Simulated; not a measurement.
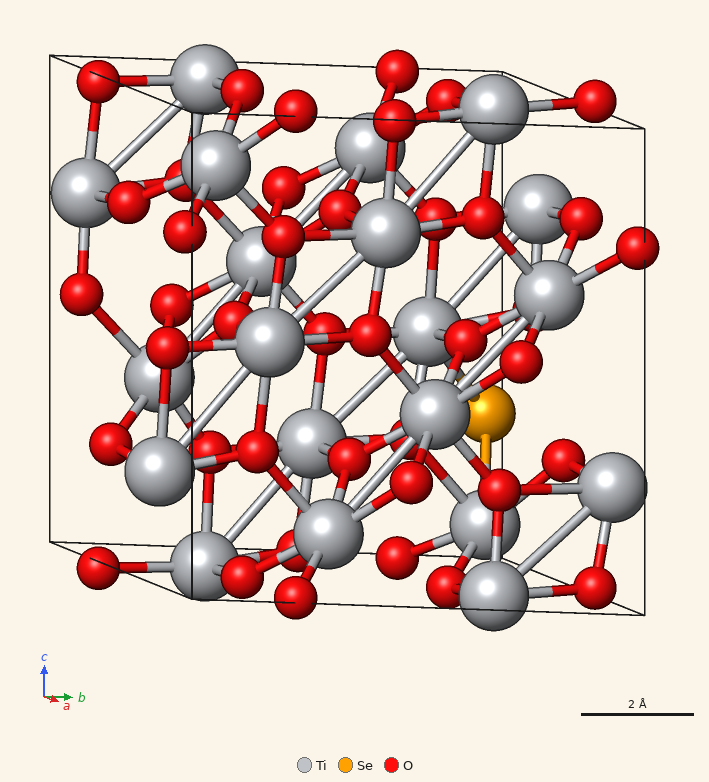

The input geometry (ball-and-stick view of the cell of the calculation, seen slightly off an axis).

**Ti$_{16}$SeO$_{31}$: single-point calculation (part 1 of 2)**

- system: Ti$_{16}$SeO$_{31}$ (defect cell, 48 atoms in the cell)
- method: DFT PBE, scalar-relativistic, plane waves, PAW, spin-polarised

The structure derives from a Materials Project entry.

## What the program printed
```
Warning: checkpoint.read: spin seed differs: saved ce49ff448243…, current 083a080d8c0e…; the loaded state replaces the seed-built initial guess (but the starting_ns of a DFT+U solve that opens without the state's occupation matrices), so the run may converge into the producing seed's basin, or, where the symmetry group that follows from this deck's starting moments and starting_ns does not hold the saved magnetisation, lose that magnetisation at its first build. Where atoms have moved since the state was saved, this difference can also decide whether moments are moved with them. A self-consistent run of this deck without the state starts from its starting moments and, under a DFT+U term, its starting_ns
scf.n_extra_bands = 18 over 197 filled bands (N_el = 394.0): the run solves 215 bands
Engine: dft, aarch64-unknown-linux-gnu
Pseudopotentials: kind: paw
Pseudopotential: Ti, paw, valence charge 12, recommended cutoff 420 eV (normal), Ti.paw
Pseudopotential: Se, paw, valence charge 16, recommended cutoff 420 eV (normal), Se.paw
Pseudopotential: O, paw, valence charge 6, recommended cutoff 420 eV (normal), O.paw
Functional definition: PBE
  parameter kappa = 0.804
  parameter beta = 0.06672455060314922
  exchange = pbe_x(kappa = kappa, mu = beta*pi^2/3)
  correlation = pbe_c(beta = beta)
Crystal: 48 atoms, lattice volume = 514.090 Å³
Basis set: ecut = 420 eV, 10071 PW (Γ), exchange–correlation on 90×120×120 points (8 copies of the dense FFT grid, shifted against one another)
Bands: 215, of which v1, the nominal top of the filled ones, is band 197 counted from 1 (196 counted from 0)
Symmetry: 1 space group operations
Space group: P1 (ITA 1), of the structure as read, at distance tolerance 8.0e-5 Å
k-points: 8
Non-local potential: Ti, projectors of the file, l = 0: 3, l = 1: 2, l = 2: 3, l = 3: 1
Non-local potential: Se, projectors of the file, l = 0: 2, l = 1: 2, l = 2: 3, l = 3: 1
Non-local potential: O, projectors of the file, l = 0: 2, l = 1: 2, l = 2: 1
PAW form: soft (Blöchl's): semilocal exchange-correlation on the pseudo side does not see the compensation charge
PAW one-centre angular grid: Ti, 590 points (default); XC on 64 Gauss nodes
PAW one-centre angular grid: Se, 590 points (default); XC on 64 Gauss nodes
PAW one-centre angular grid: O, 110 points (default); XC on 64 Gauss nodes
Initial density: read from a saved state, or passed on in memory by an earlier SCF of this step, an earlier step, the calling program or the single point that the run made first
Stability of the state it starts from, as read at its close in the collinear treatment: not read negative (Ritz values of 1 − χ₀K, real part plus size of imaginary part, from 0.96 to 1.0, by its mixing steps under no symmetry); its run was given moments
Initial wavefunctions: pseudopotential atomic-orbital guess
Functional: x = pbe(κ = 0.804, μ = 0.2195149727645171), c = pbe(β = 0.06672455060314922)
iter 1 solved again at ethr=1.87e-8 eV; its pass at ethr=3.10e-3 eV (dr2=7.36e-5 eV) is discarded
SCF iter   1: F=—  HF=-63116.685935 eV  |F-HF|=—  |Δ(HF+E_count)|=         —  Δρ=2.30e-6 (↑2.30e-6 ↓2.29e-6)  dr2=9.08e-8  dr2_m=2.22e-12  M=0.000 μB ∫|m|=0.000 μB  β_m=0.30  ethr=1.87e-8  ⟨swp⟩=5.1  Hψ=24772  notcnv=0
preconditioner: auto → Resta (q_TF=auto, 2.610 Å⁻¹)  ε∞=9.8  [insulator: Δε(μ)=1.509 eV  Ē_g=8.852 eV  σ=0.050 eV  W_gap=1.00  n_scr=156 (ndim 8)  ℏωp=26.2 eV  f_vac=0.023  D(μ)=0.00/eV (n_scr^D=0)  ε∞_Penn≈9.8]
spin=Collinear: Resta preconditioning applied to the charge; magnetization (m = ρ↑ − ρ↓) channel mixes plain (no charge-response kernel on spin).
SCF iter   2: F=-63116.685937 eV  HF=-63116.685937 eV  |F-HF|=5.42e-9  |Δ(HF+E_count)|=   1.43e-6  Δρ=1.25e-6 (↑1.25e-6 ↓1.25e-6)  dr2=2.63e-8  dr2_m=1.35e-12  M=0.000 μB ∫|m|=0.000 μB  ethr=2.30e-11  ⟨swp⟩=7.8  Hψ=11420  notcnv=0
SCF 1 converged in 2 iterations: F = -63116.685937 eV  dr2 = 2.63e-8
  greatest PAW one-centre occupation: 1.000 electrons in one spin orbital (limit 2), on the Se atom at site 16 (counted from 0), in its partial waves of l = 2
NSCF: frozen V_eff on 8 k-points
SCF converged after 2 iterations
Magnetization: 0.0000 μB (197.0000 up, 197.0000 down)
Absolute magnetization: 0.0000 μB (∫|ρ↑−ρ↓|, with the PAW one-centre terms)
Spin contamination: 0.0000 ħ² per cell (⟨S²⟩ above its minimum at these occupations)
Per-site moments (μB) at R_I (Å): [(-1.1366636530280659e-8, 0.7720289176434642), (-3.033565565664558e-8, 0.7811116925032329), (-1.0575767088962984e-7, 0.7535542300060265), (-1.1632965056027399e-8, 0.7763938844958256), (-1.0293801657849913e-7, 0.754997866876378), (-1.3032560471758369e-8, 0.7727690430726063), (-1.1704214356159977e-8, 0.7912749802122112), (-3.1048507320755436e-8, 0.7782284425359408), (-1.528236339484147e-7, 0.7554422279832023), (-2.0793753539952238e-8, 0.7525021343408358), (-2.0671741640597047e-8, 0.7538435768882911), (-6.031118782968998e-9, 0.7688236947597994), (-2.429613921350112e-8, 0.7667768262115734), (-4.3821568198963574e-8, 0.7790310076192039), (-4.38045331482147e-8, 0.7829021015636076), (1.4385801872789287e-8, 0.7796155971250439), (4.760526569009778e-8, 0.9708780344953498), (1.185303207219932e-8, 0.793688823971174), (8.589636348472874e-9, 0.7720289176434642), (1.0063935447030463e-8, 0.7868598918810042), (6.321737975419692e-8, 0.7790310076192039), (8.776967970961006e-8, 0.754997866876378), (2.444842083357803e-9, 0.7782284425359408), (1.3397151461908317e-8, 0.787448696818224), (6.508638412104908e-8, 0.8017088610478271), (6.892406150023049e-10, 0.7727690430726063), (7.108906674983155e-9, 0.7977717460894567), (6.735283427200368e-8, 0.8003576159816475), (9.923847768379013e-8, 0.7580562281856495), (1.3888334581592628e-8, 0.7667768262115734), (2.8142895484806542e-8, 0.7538435768882911), (9.047078855913467e-9, 0.7744288654038011), (8.815150831528946e-8, 0.7535542300060265), (1.2190813466747745e-8, 0.7911635981199312), (6.075591269814653e-8, 0.7829021015636076), (3.004740720553589e-9, 0.7811116925032329), (1.289596888786163e-8, 0.7695339632669528), (6.215209771490489e-9, 0.7688236947597994), (9.558651229609179e-8, 0.7554422279832023), (3.089476614226951e-8, 0.7525021343408358), (-2.2394764066516586e-9, 0.7796155971250439), (8.615866276370513e-8, 0.7654919484365832), (8.864983781480093e-8, 0.766242352387642), (9.0307775018168e-9, 0.7912749802122112), (8.98610641949826e-9, 0.8049784599373901), (9.970366077354644e-9, 0.8032072512740164), (1.430401427345102e-7, 0.7620751194134395), (5.100969973607897e-9, 0.7763938844958256)]
Free energy (F): -63116.685937 eV
Harris-Foulkes:  -63116.685937 eV  (|F-HF|=5.42e-9)
Internal energy: -63116.685937 eV  (E = F + TS)
E sigma→0 (E₀):  -63116.685937 eV
Fermi energy:    10.379145 eV
--- Per-component energies (eV) ---
  E_band       = -3444.948862
  E_kinetic    = 9927.524510
  E_local      = -26743.749149  (includes V_loc(G=0)·N_el)
  E_nonlocal   = 934.582308
  E_hartree    = 10495.007796
  E_xc         = -3974.692242
  E_vxc        = -4999.473627  (∫ρ·V_xc dr)
  E_paw        = -23531.052769  (= ΣΔE_a)
  E_vpaw       = -3553.933760  (= ΣTr[D̂ρ^β])
  E_aug_tail   = 0.077403  (compensation charges beyond the density's cutoff)
  E_ewald      = -30224.383794
  E_smearing   = -0.000000  (= −TS)
  E_closure    = 0.000000  (closes the sum)
  Σ components = -63116.685937   (vs F -63116.685937, Δ=0.00e0)
--- Forces (eV/Å), atoms counted from 1 ---
  atom   1  Ti     0.00196668     0.02036893    -0.00234208
  atom   2  Ti    -0.01798344     0.00053582     0.01298784
  atom   3  Ti     0.01937278     0.02276621     0.01010824
  atom   4  Ti    -0.01076757    -0.01560522    -0.00269471
  atom   5  Ti     0.00150550    -0.02106798     0.01617486
  atom   6  Ti     0.04741546     0.00192936    -0.00475183
  atom   7  Ti    -0.02950218    -0.00275196     0.00251535
  atom   8  Ti     0.01188248     0.00730065     0.00200439
  atom   9  Ti     0.01362371     0.02890374     0.02371821
  atom  10  Ti     0.00034878    -0.00784594    -0.03494601
  atom  11  Ti    -0.00615909    -0.00900131    -0.01897782
  atom  12  Ti    -0.01666948    -0.02116888    -0.01151902
  atom  13  Ti    -0.01009771     0.01160739     0.02776619
  atom  14  Ti     0.04199389     0.00936082    -0.00930580
  atom  15  Ti    -0.02922103    -0.01284761    -0.00553096
  atom  16  Ti    -0.02037780     0.00129328     0.01162001
  atom  17  Se    -0.00253604     0.00299346    -0.03427765
  atom  18  O     -0.01740493    -0.00473523     0.00668366
  atom  19  O      0.00734829    -0.00300542     0.00158556
  atom  20  O     -0.00481185     0.00027425    -0.00452935
  atom  21  O     -0.03332346    -0.01436208     0.01270703
  atom  22  O      0.03250748     0.03384261    -0.00691098
  atom  23  O      0.01235291    -0.01706782     0.00086645
  atom  24  O      0.01771537     0.01559214     0.00074129
  atom  25  O      0.03306504     0.00329985    -0.01204091
  atom  26  O     -0.02458316    -0.00599049    -0.01469329
  atom  27  O      0.01761257     0.00299094    -0.00977857
  atom  28  O     -0.04187551    -0.00340479     0.00078138
  atom  29  O     -0.01395567     0.00451960     0.01955565
  atom  30  O      0.00035279     0.00666220    -0.00082013
  atom  31  O      0.02857457    -0.03054804    -0.01064588
  atom  32  O      0.01317925     0.00126656     0.00444461
  atom  33  O     -0.01005957     0.02012105    -0.00901666
  atom  34  O     -0.01103823     0.00467418     0.00423490
  atom  35  O      0.02925573    -0.01790910     0.00356083
  atom  36  O      0.00763356    -0.00790245    -0.00202676
  atom  37  O      0.02243531     0.00434388    -0.00117242
  atom  38  O      0.00054687    -0.01305722     0.00170022
  atom  39  O      0.01166297     0.02060740     0.01878916
  atom  40  O     -0.02837195    -0.03707684    -0.00410373
  atom  41  O     -0.00507988     0.00127716     0.00318980
  atom  42  O     -0.00338542     0.00372003     0.00500692
  atom  43  O     -0.02809569     0.00420178     0.00209240
  atom  44  O      0.01111858     0.01086074     0.00039528
  atom  45  O      0.00505617    -0.00344933    -0.00798620
  atom  46  O      0.00411071     0.00340673    -0.00292273
  atom  47  O     -0.01963485    -0.00760353     0.00222354
  atom  48  O     -0.00770911     0.00762980     0.01556635
  max |Σ_I F_I| component: 5.07e-5 eV/Å
--- Band table (eV; the first three rows and the last of 16) ---
  k-point 0 ↑: bands = ["-47.7081", "-47.7001", "-47.6670", "-47.6582", "-47.6267", "-47.6244", "-47.6178", "-47.5995", "-47.5992", "-47.5683", "-47.5513", "-47.5229", "-47.5114", "-47.3367", "-47.3303", "-47.2340", "-36.2403", "-36.2306", "-36.2275", "-36.2003", "-36.1987", "-24.1947", "-24.1854", "-24.1790", "-24.1364", "-24.0668", "-23.9956", "-23.9895", "-23.9848", "-23.9715", "-23.9671", "-23.9633", "-23.9522", "-23.9395", "-23.9338", "-23.9301", "-23.9116", "-23.9019", "-23.8976", "-23.8922",
      "-23.8874", "-23.8671", "-23.8627", "-23.8570", "-23.8367", "-23.8305", "-23.8213", "-23.8168", "-23.8146", "-23.8038", "-23.7996", "-23.7875", "-23.7844", "-23.7771", "-23.7746", "-23.7550", "-23.7504", "-23.7441", "-23.7106", "-23.7058", "-23.6956", "-23.6602", "-23.6462", "-23.6254", "-23.5987", "-23.5928", "-23.5537", "-23.5419", "-23.4967", "-8.9917", "-8.4157", "-8.3370", "-8.2772", "-8.2315", "-8.1290", "-8.1217", "-7.8608", "-7.7526", "-7.7331", "-7.7170",
      "-7.7056", "-7.6801", "-7.6326", "-7.6059", "-7.6039", "-7.5869", "-7.5589", "-7.5425", "-7.5352", "-7.4924", "-7.4836", "-7.4399", "-7.4029", "-7.4004", "-7.3827", "-7.3771", "-7.3565", "-7.2804", "-7.1596", "-7.1362", "-2.0839", "3.4795", "3.7634", "3.7949", "3.9959", "4.1377", "4.1769", "4.3430", "4.3502", "4.3765", "4.4099", "4.4692", "4.4792", "4.5768", "4.6007", "4.6638", "4.7131", "4.7269", "4.7718", "4.7902",
      "4.8496", "4.8637", "4.8734", "4.9542", "5.0183", "5.0570", "5.1281", "5.1975", "5.2031", "5.2592", "5.3329", "5.3614", "5.4587", "5.4882", "5.5373", "5.6118", "5.6157", "5.6835", "5.7242", "5.7449", "5.7825", "5.8314", "5.9795", "5.9947", "5.9963", "6.1192", "6.1446", "6.2427", "6.3141", "6.3688", "6.3954", "6.4749", "6.5035", "6.5252", "6.5374", "6.6037", "6.6454", "6.6706", "6.6806", "6.7589",
      "6.7921", "6.8407", "6.9371", "6.9535", "7.0415", "7.0455", "7.1928", "7.2841", "7.3037", "7.3338", "7.3812", "7.4776", "7.5733", "7.5887", "7.6383", "7.6799", "7.6952", "7.7582", "7.7897", "7.8271", "7.8630", "7.8945", "7.9155", "7.9569", "8.0812", "8.1236", "8.2231", "8.2651", "8.3201", "8.4007", "8.4052", "8.4288", "8.4623", "8.9949", "9.4264", "9.5465", "9.6244", "11.1338", "11.2302", "11.3375",
      "11.4878", "11.5012", "11.5364", "11.5695", "11.6071", "11.6121", "11.6415", "11.6636", "11.7258", "11.7791", "11.8484", "11.8947", "11.9712", "12.0073", "12.0500"]
```

The run behind this (48 atoms in its input, 2 SCF iterations) took 10 min on 4 threads of Arm Neoverse N1, with a peak memory of 3.7 GiB. The command was `dft run input.yaml --threads 4 --pin off --max-ram 10240MiB --backend cpu --events-out ev --progress --plain --runs-dir out`. The host was shared, so the time is rough. The program was a development build.
